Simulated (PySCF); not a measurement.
# U-wB97X/def2-TZVPP (core potential) run of Te2 (ditellurium)

Aim: the vertical ionisation energy of Te2 (ditellurium) at U-wB97X/def2-TZVPP (core potential), from 2 runs. Input form: a Python script.

Program for the calculation: PySCF 2.14.0.

5 further runs of the same task are left out: 1 that didn't finish, 4 set aside as unsound or not needed.

## Step 1: The system as given

Te2: 2 atoms, total charge 0, spin state triplet. SMILES: `[Te]=[Te]`. The shape comes from GFN2-xTB, which is rough for such elements, and wasn't checked as a minimum.

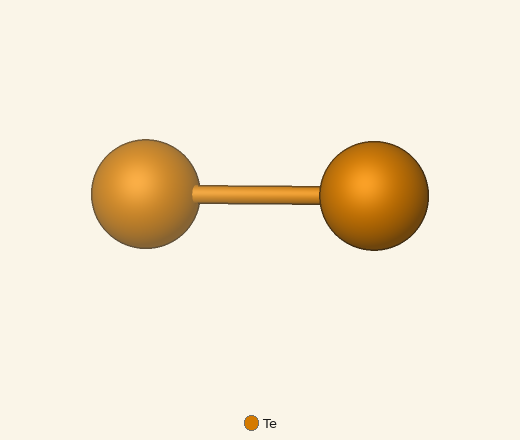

The structure, seen from a chosen angle (tellurium orange).

## Step 2: The energy at U-wB97X/def2-TZVPP (core potential)

The input, job.py:

```python
# ditellurium
from pyscf import gto, dft

molecule = gto.Mole()
molecule.atom = 'Te 0.000000 0.000000 0.000000; Te 0.000000 0.000000 2.602570'
molecule.verbose = 4
molecule.ecp = {'Te': 'def2-svp'}
molecule.spin = 2
molecule.max_memory = 1860
molecule.basis = 'def2-tzvpp'
molecule.build()

mf = dft.UKS(molecule, xc='wb97x')
mf.conv_tol = 1e-10
mf.grids.level = 5
mf.kernel()
if not mf.converged:
    mf = mf.newton().run(mf.mo_coeff, mf.mo_occ)

e_tot = mf.e_tot
print(f'total energy: {e_tot:.8f} hartree')
```

Run with:

```
OMP_NUM_THREADS=1 python job.py
```

Standard output:

```text
PySCF version 2.14.0

[INPUT] num. atoms = 2
[INPUT] num. electrons = 48
[INPUT] charge = 0
[INPUT] spin (= nelec alpha-beta = 2S) = 2
[INPUT] symmetry False subgroup None
[INPUT] Mole.unit = angstrom
[INPUT] Symbol           X                Y                Z      unit          X                Y                Z       unit  Magmom
[INPUT]  1 Te     0.000000000000   0.000000000000   0.000000000000 AA    0.000000000000   0.000000000000   0.000000000000 Bohr   0.0
[INPUT]  2 Te     0.000000000000   0.000000000000   2.602570000000 AA    0.000000000000   0.000000000000   4.918144520009 Bohr   0.0

nuclear repulsion = 117.117339203142
number of shells = 32
number of NR pGTOs = 184
number of NR cGTOs = 100
basis = def2-tzvpp
ecp = {'Te': 'def2-svp'}

******** <class 'pyscf.dft.uks.UKS'> ********
method = UKS
initial guess = minao
damping factor = 0
level_shift factor = 0
DIIS = <class 'pyscf.scf.diis.CDIIS'>
diis_start_cycle = 1
diis_space = 8
diis_damp = 0
SCF conv_tol = 1e-10
SCF conv_tol_grad = None
SCF max_cycles = 50
direct_scf = True
direct_scf_tol = 1e-13
number electrons alpha = 25  beta = 23
XC library pyscf.dft.libxc version 7.0.0
    S. Lehtola, C. Steigemann, M. J.T. Oliveira, and M. A.L. Marques.,  SoftwareX 7, 1–5 (2018)
XC functionals = wb97x
radial grids:
    Treutler-Ahlrichs [JCP 102, 346 (1995); DOI:10.1063/1.469408] (M4) radial grids

becke partition: Becke, JCP 88, 2547 (1988); DOI:10.1063/1.454033
pruning grids: <function nwchem_prune>
grids dens level: 5
symmetrized grids: False
atomic radii adjust function: <function treutler_atomic_radii_adjust>
small_rho_cutoff = 0
Set gradient conv threshold to 1e-05
tot grids = 93648
init E= -452.104671816545
[... the frontier-level lines of each cycle are left out ...]


cycle= 1 E= -534.3381659535  delta_E= -82.2  |g|=  2.5  |ddm|= 27.5
cycle= 2 E= -535.381617342081  delta_E= -1.04  |g|= 1.91  |ddm|= 6.59
cycle= 3 E= -536.150604783007  delta_E= -0.769  |g|= 0.153  |ddm|= 1.82
cycle= 4 E= -536.154844013985  delta_E= -0.00424  |g|= 0.0929  |ddm|= 0.161
cycle= 5 E= -536.156870376867  delta_E= -0.00203  |g|= 0.00541  |ddm|= 0.05
cycle= 6 E= -536.156921717268  delta_E= -5.13e-05  |g|= 0.00174  |ddm|= 0.0158
cycle= 7 E= -536.156926102128  delta_E= -4.38e-06  |g|= 0.000443  |ddm|= 0.00454
cycle= 8 E= -536.156926506926  delta_E= -4.05e-07  |g|= 9.22e-05  |ddm|= 0.00144
cycle= 9 E= -536.156926523746  delta_E= -1.68e-08  |g|= 1.75e-05  |ddm|= 0.000355
cycle= 10 E= -536.156926524215  delta_E= -4.7e-10  |g|= 2.19e-06  |ddm|= 7.07e-05
cycle= 11 E= -536.156926524223  delta_E= -7.73e-12  |g|= 5.3e-07  |ddm|= 7.74e-06
Extra cycle  E= -536.156926524221  delta_E= 1.82e-12  |g|= 2.15e-07  |ddm|= 1.65e-06
converged SCF energy = -536.156926524221  <S^2> = 2.0192687  2S+1 = 3.0128184
total energy: -536.15692652 hartree
```

It took 37 s on 1 thread of Arm Neoverse V2, shared host; peak memory 0.5 GiB.

## Step 3: The doublet cation, same level

The input, job.py:

```python
from pyscf import gto, dft

mol = gto.M(
    atom='''
Te   0.000000   0.000000   0.000000
Te   0.000000   0.000000   2.602570
''',
    charge=1,
    spin=1,
    verbose=3,
    max_memory=1860,
    ecp='def2-svp',
    basis='def2-tzvpp',
)

mf = dft.UKS(mol)
mf.xc = 'wb97x'
mf.grids.level = 5
mf.conv_tol = 1e-10
mf.kernel()
if not mf.converged:
    mf = mf.newton().run(mf.mo_coeff, mf.mo_occ)

e_final = mf.e_tot
print(f'total energy: {e_final:.8f} hartree')
```

Run with:

```
OMP_NUM_THREADS=1 python job.py
```

Standard output:

```text
converged SCF energy = -535.842678428369  <S^2> = 0.7585187  2S+1 = 2.0085006
total energy: -535.84267843 hartree
```

Wall time 29 s (1 thread of Arm Neoverse V2, shared host); peak memory 0.5 GiB.

## Step 4: Results

Level: U-wB97X/def2-TZVPP (core potential).

| quantity | value |
| --- | --- |
| triplet Te2: total energy | -536.15693 Eh |
| triplet Te2: dipole moment | 0.00 D |
| triplet Te2: HOMO energy (highest over α and β) | -8.49 eV |
| triplet Te2: LUMO energy (lowest over α and β) | -2.06 eV |
| triplet Te2: ⟨S²⟩ | 2.019 |
| doublet cation: total energy | -535.84268 Eh |
| doublet cation: HOMO energy (highest over α and β) | -14.35 eV |
| doublet cation: LUMO energy (lowest over α and β) | -8.65 eV |
| doublet cation: ⟨S²⟩ | 0.759 |
| vertical ionisation energy (to the doublet cation) | 8.551 eV |

What this shows: Removing an electron at fixed nuclei costs 8.55 eV (197 kcal/mol).
